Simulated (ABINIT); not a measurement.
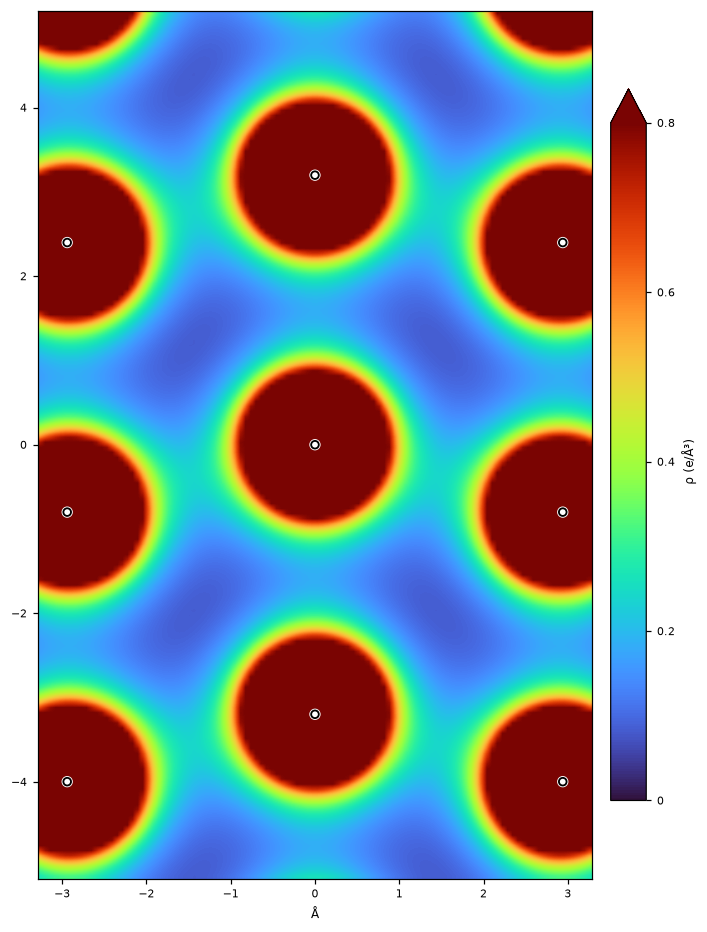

The picture shows: Sn. Valence charge density (pseudo) on the (010) plane of the conventional cell. Circles mark the nuclei in the plane (Sn).

Space group I4₁/amd; a structure from a database of computed crystals, not necessarily the ambient phase.

Method: ABINIT 10.8.3, ABINIT Kohn-Sham DFT of a periodic cell, PBEsol, JTH PAW PBE v2.0.

Core electrons are frozen (PAW), and the valence fields are smoothed inside the atomic spheres.

```cif
data_structure
_symmetry_space_group_name_H-M 'P 1'
_symmetry_Int_Tables_number 1
_cell_length_a 5.8803
_cell_length_b 5.8803
_cell_length_c 3.1986
_cell_angle_alpha 90.000
_cell_angle_beta 90.000
_cell_angle_gamma 90.000
_cell_volume 110.60
loop_
_atom_site_label
_atom_site_type_symbol
_atom_site_fract_x
_atom_site_fract_y
_atom_site_fract_z
_atom_site_occupancy
Sn1 Sn 0.00000 0.00000 0.00000 1
Sn2 Sn 0.50000 0.50000 0.50000 1
Sn3 Sn 0.00000 0.50000 0.25000 1
Sn4 Sn 0.50000 0.00000 0.75000 1
```

**Interpret the plot.**

- The plane passes through Sn nuclei.
- Sn–Sn (3.05 Å): ρ is about 0.24 e/Å³ halfway.
- Sn–Sn (3.20 Å): ρ is about 0.18 e/Å³ halfway.
- Between the atoms the lowest density in this plane is 0.08 e/Å³.

The PBEsol single point behind this (2 atoms in its input) took 26 s of wall time on one thread of Arm Neoverse V1. The command was `abinit run.abi > log 2>&1`. The host was shared with other jobs, which can slow a run.
